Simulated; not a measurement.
# BaZrO3 (Pm-3m): the host for defect calculations, part 2 of 3

Aim: the runs on the perfect crystal BaZrO3 (Pm-3m) that a defect calculation needs first.

Plane-wave PAW DFT, PBE; relaxation of the host's cell and atoms (the session's first sound run).

So far: The starting structure; Host cell relaxation; Defect free supercell relaxed in its symmetry.

## 4. Defect free supercell relaxed from displaced atoms

This step: plane-wave PAW DFT, PBE; relaxation of the defect-free supercell from random displacements, a test of the host's stability.

The input, pristine.rattled/input.yaml:

```yaml
crystal:
  lattice:
    - [8.4536181368, 0.0, 0.0]
    - [0.0, 8.4536181368, 0.0]
    - [0.0, 0.0, 8.4536181368]
  atoms:
    - { symbol: Ba, position: [0.0, 0.0, 0.0] }
    - { symbol: Zr, position: [0.25, 0.25, 0.25] }
    - { symbol: O, position: [0.25, 0.0, 0.25] }
    - { symbol: O, position: [0.25, 0.25, 0.0] }
    - { symbol: O, position: [0.0, 0.25, 0.25] }
    - { symbol: Ba, position: [0.0, 0.0, 0.5] }
    - { symbol: Zr, position: [0.25, 0.25, 0.75] }
    - { symbol: O, position: [0.25, 0.0, 0.75] }
    - { symbol: O, position: [0.25, 0.25, 0.5] }
    - { symbol: O, position: [0.0, 0.25, 0.75] }
    - { symbol: Ba, position: [0.0, 0.5, 0.0] }
    - { symbol: Zr, position: [0.25, 0.75, 0.25] }
    - { symbol: O, position: [0.25, 0.5, 0.25] }
    - { symbol: O, position: [0.25, 0.75, 0.0] }
    - { symbol: O, position: [0.0, 0.75, 0.25] }
    - { symbol: Ba, position: [0.0, 0.5, 0.5] }
    - { symbol: Zr, position: [0.25, 0.75, 0.75] }
    - { symbol: O, position: [0.25, 0.5, 0.75] }
    - { symbol: O, position: [0.25, 0.75, 0.5] }
    - { symbol: O, position: [0.0, 0.75, 0.75] }
    - { symbol: Ba, position: [0.5, 0.0, 0.0] }
    - { symbol: Zr, position: [0.75, 0.25, 0.25] }
    - { symbol: O, position: [0.75, 0.0, 0.25] }
    - { symbol: O, position: [0.75, 0.25, 0.0] }
    - { symbol: O, position: [0.5, 0.25, 0.25] }
    - { symbol: Ba, position: [0.5, 0.0, 0.5] }
    - { symbol: Zr, position: [0.75, 0.25, 0.75] }
    - { symbol: O, position: [0.75, 0.0, 0.75] }
    - { symbol: O, position: [0.75, 0.25, 0.5] }
    - { symbol: O, position: [0.5, 0.25, 0.75] }
    - { symbol: Ba, position: [0.5, 0.5, 0.0] }
    - { symbol: Zr, position: [0.75, 0.75, 0.25] }
    - { symbol: O, position: [0.75, 0.5, 0.25] }
    - { symbol: O, position: [0.75, 0.75, 0.0] }
    - { symbol: O, position: [0.5, 0.75, 0.25] }
    - { symbol: Ba, position: [0.5, 0.5, 0.5] }
    - { symbol: Zr, position: [0.75, 0.75, 0.75] }
    - { symbol: O, position: [0.75, 0.5, 0.75] }
    - { symbol: O, position: [0.75, 0.75, 0.5] }
    - { symbol: O, position: [0.5, 0.75, 0.75] }
basis:
  ecutwfc: 420
  xc_grid: 2
hamiltonian:
  xc: pbe
kpoints:
  mp_grid: { grid: [1, 1, 1] }
scf:
  occupations: { method: fermi_dirac, width: 0.01 }
  max_iter: 100
  lower_state_search: "off"
output:
  forces: true
relax:
  f_tol: 0.015
  max_steps: 120
  random_displacement: { amplitude: 0.06, seed: 6763 }
checkpoint:
  write: "../pristine.rattled.run"
  compress: false
  write_wavefunctions: false
  write_every: 100000
```

The run is started by

```
$ dft run input.yaml --threads 4 --pin off --max-ram 9420MiB --backend cpu --events-out ev --progress --plain --runs-dir out
```

Numbers of over 12 decimals in the logs are rounded to 6 here.

The log of the run:

```text
[...]
Crystal: 40 atoms, lattice volume = 604.126 Å³
Basis set: ecut = 420 eV, 11753 PW (Γ), exchange–correlation on 120×120×120 points (8 copies of the dense FFT grid, shifted against one another)
Bands: 200, of which v1, the nominal top of the filled ones, is band 160 counted from 1 (159 counted from 0)
Symmetry: 1 space group operations
k-points: 1
[...]
SCF iter   1: F=—  HF=-94752.199930 eV  |F-HF|=—  |Δ(HF+E_count)|=         —  Δρ=8.17e-3  dr2=4.08e-1  ethr=1.77e-3  ⟨swp⟩=6.0  Hψ=857  notcnv=0  defer=15
[...]
SCF iter   6: F=-94752.091186 eV  HF=-94752.091181 eV  |F-HF|=4.87e-6  |Δ(HF+E_count)|=   1.67e-5  Δρ=3.14e-5  dr2=4.73e-6  ethr=1.76e-9  ⟨swp⟩=3.0  Hψ=850  notcnv=0
SCF 1 converged in 6 iterations: F = -94752.091186 eV  dr2 = 4.73e-6
[...]
relax step   1: F+E_penalty+E_count = -94752.09118558 eV  Δ(F+E_penalty+E_count) = +0.000e0 eV  max|allowed force component| = 1.420e0 eV/Å  Δτ_max = 0.0000 Å  (6 SCF iters, dr2 threshold 5.63e-6 eV, accepted)
[...]
relax step   2: F+E_penalty+E_count = -94752.19467597 eV  Δ(F+E_penalty+E_count) = -1.035e-1 eV  max|allowed force component| = 1.173e0 eV/Å  Δτ_max = 0.1948 Å  (7 SCF iters, dr2 threshold 1.00e-4 eV, accepted)
relax step   3: F+E_penalty+E_count = -94753.19247646 eV  Δ(F+E_penalty+E_count) = -9.978e-1 eV  max|allowed force component| = 7.344e-1 eV/Å  Δτ_max = 0.2000 Å  (7 SCF iters, dr2 threshold 8.59e-5 eV, accepted)
relax step   4: F+E_penalty+E_count = -94753.29429425 eV  Δ(F+E_penalty+E_count) = -1.018e-1 eV  max|allowed force component| = 5.587e-1 eV/Å  Δτ_max = 0.0454 Å  (5 SCF iters, dr2 threshold 1.00e-4 eV, accepted)
relax step   5: F+E_penalty+E_count = -94753.84746898 eV  Δ(F+E_penalty+E_count) = -5.532e-1 eV  max|allowed force component| = 6.074e-1 eV/Å  Δτ_max = 0.2000 Å  (7 SCF iters, dr2 threshold 1.00e-4 eV, accepted)
relax step   6: F+E_penalty+E_count = -94754.18231990 eV  Δ(F+E_penalty+E_count) = -3.349e-1 eV  max|allowed force component| = 2.720e-1 eV/Å  Δτ_max = 0.2000 Å  (7 SCF iters, dr2 threshold 1.00e-4 eV, accepted)
relax step   7: F+E_penalty+E_count = -94754.33392642 eV  Δ(F+E_penalty+E_count) = -1.516e-1 eV  max|allowed force component| = 1.997e-1 eV/Å  Δτ_max = 0.2000 Å  (7 SCF iters, dr2 threshold 1.48e-5 eV, accepted)
relax step   8: F+E_penalty+E_count = -94754.38094100 eV  Δ(F+E_penalty+E_count) = -4.701e-2 eV  max|allowed force component| = 2.272e-2 eV/Å  Δτ_max = 0.0844 Å  (7 SCF iters, dr2 threshold 8.00e-6 eV, accepted)
SCF iter   1: F=—  HF=-94754.381766 eV  |F-HF|=—  |Δ(HF+E_count)|=         —  Δρ=7.62e-4  dr2=1.90e-3  ethr=9.31e-6  ⟨swp⟩=3.0  Hψ=370  notcnv=0  defer=34
[...]
SCF iter   7: F=-94754.381839 eV  HF=-94754.381839 eV  |F-HF|=3.25e-9  |Δ(HF+E_count)|=   1.02e-8  Δρ=1.88e-6  dr2=1.86e-8  ethr=3.13e-11  ⟨swp⟩=2.0  Hψ=636  notcnv=0
SCF 9 converged in 7 iterations: F = -94754.381839 eV  dr2 = 1.86e-8
relax step   9: F+E_penalty+E_count = -94754.38183889 eV  Δ(F+E_penalty+E_count) = -8.979e-4 eV  max|allowed force component| = 2.494e-3 eV/Å  Δτ_max = 0.0142 Å  (7 SCF iters, accepted)
SCF converged after 7 iterations
Free energy (F): -94754.381839 eV
[...]
Internal energy: -94754.381839 eV  (E = F + TS)
E sigma→0 (E₀):  -94754.381839 eV
Fermi energy:    11.319655 eV
[...]
--- Forces (eV/Å), atoms counted from 1 ---
  atom   1  Ba    -0.00066838     0.00022761    -0.00118092
  atom   2  Zr    -0.00179851    -0.00249370    -0.00018401
  atom   3  O      0.00033751     0.00030175     0.00139247
  atom   4  O      0.00124727    -0.00090868    -0.00058452
  atom   5  O     -0.00010318     0.00084446     0.00007614
  atom   6  Ba     0.00019652     0.00022694    -0.00176930
  atom   7  Zr     0.00019450     0.00069790    -0.00056907
  atom   8  O      0.00132963    -0.00045062    -0.00217515
  atom   9  O     -0.00098054     0.00181797     0.00063987
  atom  10  O      0.00057187     0.00029099     0.00100579
  atom  11  Ba    -0.00088208    -0.00119236     0.00005692
  atom  12  Zr    -0.00126610    -0.00150420    -0.00127326
  atom  13  O      0.00038629    -0.00004294    -0.00097294
  atom  14  O     -0.00000206     0.00165715    -0.00031275
  atom  15  O      0.00088644    -0.00019902     0.00038190
  atom  16  Ba    -0.00038823    -0.00223901     0.00014691
  atom  17  Zr    -0.00032560     0.00114776     0.00006041
  atom  18  O     -0.00005457     0.00145745     0.00152487
  atom  19  O      0.00154065    -0.00131611     0.00131052
  atom  20  O      0.00106304    -0.00082248     0.00006318
  atom  21  Ba    -0.00004260    -0.00075817    -0.00103624
  atom  22  Zr     0.00077127     0.00200480    -0.00036704
  atom  23  O      0.00094060    -0.00043947    -0.00041840
  atom  24  O     -0.00157098     0.00081583     0.00134894
  atom  25  O      0.00135195     0.00088780     0.00123459
  atom  26  Ba    -0.00158955    -0.00005501    -0.00176303
  atom  27  Zr    -0.00126748    -0.00136471    -0.00065569
  atom  28  O      0.00000769     0.00131547     0.00088530
  atom  29  O      0.00029995     0.00038285     0.00146134
  atom  30  O      0.00087569     0.00021774     0.00053232
  atom  31  Ba    -0.00057579    -0.00115342    -0.00020894
  atom  32  Zr    -0.00138781    -0.00028248    -0.00094125
  atom  33  O     -0.00076234    -0.00023974     0.00091931
  atom  34  O      0.00116069    -0.00084508     0.00111091
  atom  35  O      0.00061725     0.00076488     0.00062880
  atom  36  Ba    -0.00107832    -0.00127417    -0.00138119
  atom  37  Zr    -0.00088620     0.00064712     0.00031423
  atom  38  O     -0.00071563     0.00031918    -0.00075929
  atom  39  O      0.00012717     0.00122008     0.00129272
  atom  40  O      0.00245152     0.00033233     0.00015113
  max |Σ_I F_I| component: 1.44e-5 eV/Å
--- Relaxed structure (9 steps of the walk, 9 accepted, 0 SCFs on fresh bases) ---
  F+E_penalty+E_count = -94754.38183889 eV   max|allowed force component| = 2.494e-3 eV/Å
  atoms:
    - { symbol: Ba, position: [-0.011841, -0.012547, -0.013735] }
    - { symbol: Zr, position: [0.238401, 0.237744, 0.236457] }
    - { symbol: O, position: [0.277041, 0.003268, 0.244107] }
    - { symbol: O, position: [0.246167, 0.276572, 0.002020] }
    - { symbol: O, position: [0.003950, 0.245575, 0.275168] }
    - { symbol: Ba, position: [-0.011917, -0.012501, 0.486266] }
    - { symbol: Zr, position: [0.238390, 0.237667, 0.736442] }
    - { symbol: O, position: [0.246186, 0.003271, 0.775440] }
    - { symbol: O, position: [0.277206, 0.245289, 0.502006] }
    - { symbol: O, position: [0.003929, 0.276347, 0.744153] }
    - { symbol: Ba, position: [-0.011787, 0.487497, -0.013844] }
    - { symbol: Zr, position: [0.238380, 0.737719, 0.236500] }
    - { symbol: O, position: [0.246228, 0.503281, 0.275398] }
    - { symbol: O, position: [0.276940, 0.745348, 0.002038] }
    - { symbol: O, position: [0.003886, 0.776354, 0.244380] }
    - { symbol: Ba, position: [-0.011886, 0.487517, 0.486200] }
    - { symbol: Zr, position: [0.238361, 0.737724, 0.736411] }
    - { symbol: O, position: [0.276878, 0.503253, 0.744134] }
    - { symbol: O, position: [0.246169, 0.776664, 0.502015] }
    - { symbol: O, position: [0.003874, 0.745670, 0.775076] }
    - { symbol: Ba, position: [0.488121, -0.012544, -0.013741] }
    - { symbol: Zr, position: [0.738394, 0.237699, 0.236401] }
    - { symbol: O, position: [0.746200, 0.003267, 0.275156] }
    - { symbol: O, position: [0.777210, 0.245454, 0.001957] }
    - { symbol: O, position: [0.503940, 0.276401, 0.244176] }
    - { symbol: Ba, position: [0.488228, -0.012546, 0.486212] }
    - { symbol: Zr, position: [0.738390, 0.237710, 0.736458] }
    - { symbol: O, position: [0.776929, 0.003239, 0.744232] }
    - { symbol: O, position: [0.746199, 0.276377, 0.501977] }
    - { symbol: O, position: [0.503920, 0.245689, 0.775127] }
    - { symbol: Ba, position: [0.488117, 0.487541, -0.013830] }
    - { symbol: Zr, position: [0.738387, 0.737690, 0.236419] }
    - { symbol: O, position: [0.777051, 0.503247, 0.244212] }
    - { symbol: O, position: [0.746166, 0.776480, 0.001988] }
    - { symbol: O, position: [0.503907, 0.745550, 0.275106] }
    - { symbol: Ba, position: [0.488193, 0.487434, 0.486236] }
    - { symbol: Zr, position: [0.738361, 0.737696, 0.736451] }
    - { symbol: O, position: [0.746302, 0.503262, 0.775200] }
    - { symbol: O, position: [0.776916, 0.745505, 0.501988] }
    - { symbol: O, position: [0.503844, 0.776278, 0.744371] }
```

Run time: 21 s. Hardware: 4 threads of Arm Neoverse V2, shared host; peak memory 0.72 GiB; 78 s of CPU time.

Relaxation path:

```csv
step,energy less that of the first step (eV),largest force component (eV/Å)
1,0.0000,1.4196
2,-0.1035,1.1726
3,-1.1013,0.7344
4,-1.2031,0.5587
5,-1.7563,0.6074
6,-2.0911,0.2720
7,-2.2427,0.1997
8,-2.2898,0.0227
9,-2.2907,0.0025
```

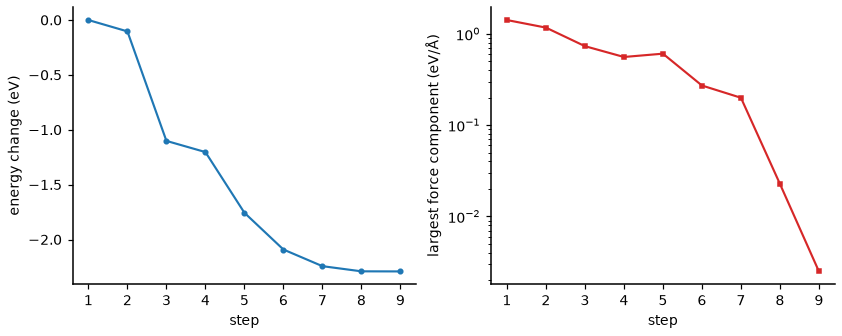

Energy and largest force along the relaxation.

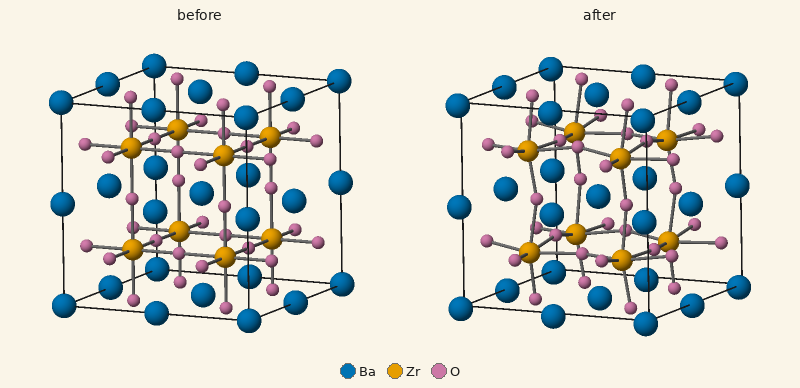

The structure before and after the relaxation, drawn at the same scale.

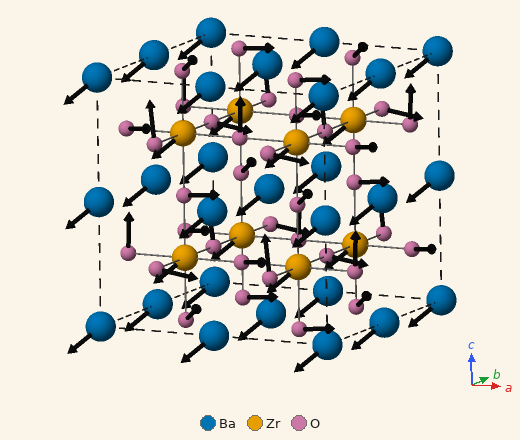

Displacements in the relaxation from the typed sites, exaggerated, the mean shift taken out; the longest in the cell stands for 0.23 Å. Some periodic images of atoms are drawn too.

The atoms that moved most (Å, from the sites as typed, ahead of the random displacement, the mean shift of all atoms taken out):

```csv
atom,dx,dy,dz,length
O8,-0.038,0.027,0.225,0.230
O19,-0.039,0.225,0.027,0.230
O13,-0.038,0.027,0.225,0.230
O9,0.224,-0.040,0.027,0.229
O4,-0.039,0.224,0.027,0.229
O24,0.224,-0.039,0.027,0.229
O34,-0.039,0.223,0.027,0.228
O38,-0.037,0.027,0.223,0.228
```

Final coordinates:

```xyz
40
Lattice="8.4536 0.0000 0.0000 0.0000 8.4536 0.0000 0.0000 0.0000 8.4536" Properties=species:S:1:pos:R:3 pbc="T T T"
Ba   -0.1001   -0.1061   -0.1161
Zr    2.0154    2.0098    1.9989
O     2.3420    0.0276    2.0636
O     2.0810    2.3380    0.0171
O     0.0334    2.0760    2.3262
Ba   -0.1007   -0.1057    4.1107
Zr    2.0153    2.0091    6.2256
O     2.0812    0.0276    6.5553
O     2.3434    2.0736    4.2438
O     0.0332    2.3361    6.2908
Ba   -0.0996    4.1211   -0.1170
Zr    2.0152    6.2364    1.9993
O     2.0815    4.2545    2.3281
O     2.3411    6.3009    0.0172
O     0.0329    6.5630    2.0659
Ba   -0.1005    4.1213    4.1101
Zr    2.0150    6.2364    6.2253
O     2.3406    4.2543    6.2906
O     2.0810    6.5656    4.2438
O     0.0328    6.3036    6.5522
Ba    4.1264   -0.1060   -0.1162
Zr    6.2421    2.0094    1.9984
O     6.3081    0.0276    2.3261
O     6.5702    2.0750    0.0165
O     4.2601    2.3366    2.0642
Ba    4.1273   -0.1061    4.1102
Zr    6.2421    2.0095    6.2257
O     6.5679    0.0274    6.2915
O     6.3081    2.3364    4.2435
O     4.2599    2.0770    6.5526
Ba    4.1264    4.1215   -0.1169
Zr    6.2420    6.2361    1.9986
O     6.5689    4.2543    2.0645
O     6.3078    6.5641    0.0168
O     4.2598    6.3026    2.3256
Ba    4.1270    4.1206    4.1105
Zr    6.2418    6.2362    6.2257
O     6.3089    4.2544    6.5532
O     6.5677    6.3022    4.2436
O     4.2593    6.5624    6.2926
```

The relaxation ends 57 meV an atom lower than the displaced start, with a largest force component of 0.0025 eV/Å.

## 5. Host on a dense mesh

This step: plane-wave PAW DFT, PBE; single point of the defect-free host, a test of the k-point sampling.

System of this step: BaZrO3 (Pm-3m). The structure is cubic, space group Pm-3m (No. 221). Conventional cell: a = 4.227 Å, b = 4.227 Å, c = 4.227 Å, α = 90.00°, β = 90.00°, γ = 90.00°. Nearest to Ba lie 12 O at 2.99 Å. Nearest to Zr lie 6 O at 2.11 Å. Nearest to O lie 2 Zr at 2.11 Å and 4 Ba at 2.99 Å. Farther neighbours and most contacts between anions are not listed.

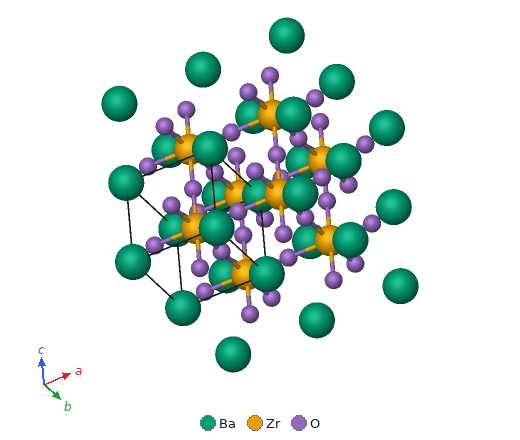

The cell of this step (barium teal, zirconium orange, oxygen purple). 2×2×2 cells are drawn. Some periodic images of atoms are drawn too.

The input, dense/input.yaml:

```yaml
crystal:
  lattice:
    - [4.2268090684, 0.0, 0.0]
    - [0.0, 4.2268090684, 0.0]
    - [0.0, 0.0, 4.2268090684]
  atoms:
    - { symbol: Ba, position: [0.0, 0.0, 0.0] }
    - { symbol: Zr, position: [0.5, 0.5, 0.5] }
    - { symbol: O, position: [0.5, 0.0, 0.5] }
    - { symbol: O, position: [0.5, 0.5, 0.0] }
    - { symbol: O, position: [0.0, 0.5, 0.5] }
basis:
  ecutwfc: 420
  xc_grid: 2
hamiltonian:
  xc: pbe
kpoints:
  mp_grid: { grid: [7, 7, 7] }
scf:
  occupations: { method: fermi_dirac, width: 0.01 }
  max_iter: 100
  lower_state_search: "off"
checkpoint:
  write: "../dense.run"
  compress: false
  write_wavefunctions: false
  write_every: 100000
```

The log of the run:

```text
[...]
Crystal: 5 atoms, lattice volume = 75.516 Å³
Basis set: ecut = 420 eV, 1419 PW (Γ), exchange–correlation on 60×60×60 points (8 copies of the dense FFT grid, shifted against one another)
Bands: 25, of which v1, the nominal top of the filled ones, is band 20 counted from 1 (19 counted from 0)
Symmetry: 48 space group operations
[...]
k-points: 20 of 343
[...]
SCF iter   1: F=—  HF=-11844.694714 eV  |F-HF|=—  |Δ(HF+E_count)|=         —  Δρ=7.73e-4  dr2=1.82e-4  ethr=1.77e-3  ⟨swp⟩=7.0  Hψ=2624  notcnv=0
[...]
SCF iter   6: F=-11844.694734 eV  HF=-11844.694734 eV  |F-HF|=9.09e-11  |Δ(HF+E_count)|=   2.82e-8  Δρ=1.78e-6  dr2=2.37e-9  ethr=8.08e-11  ⟨swp⟩=1.6  Hψ=1425  notcnv=0
SCF 1 converged in 6 iterations: F = -11844.694734 eV  dr2 = 2.37e-9
[...]
SCF converged after 6 iterations
Free energy (F): -11844.694734 eV
[...]
Internal energy: -11844.694734 eV  (E = F + TS)
E sigma→0 (E₀):  -11844.694734 eV
Fermi energy:    11.071916 eV
[...]
```

It took 0.62 s on 4 threads; peak memory 0.37 GiB.

In the SCF lines HF is the Harris–Foulkes energy and dr2 the Hartree energy of the density residual, in eV; the loop may stop once dr2 is under the threshold and the program's other checks hold. Hψ counts applications of the Hamiltonian.

(Part 2 of 3 ends here.)

[Logs are printed without paths, hosts, clocks, repeated set-up lines and the standing remarks that a program may print on its own settings, such as how far it seeks lower states.]

[Hosts, paths, dates, database ids (printed as entryN), source tags and the programs' standing remarks are cut or masked in the printed files.]

[Runs of the host that timed out are not shown.]

[For some hosts the program warned that the k-mesh of the response run may be too coarse for force constants and the static dielectric constant; such warnings are not always shown.]
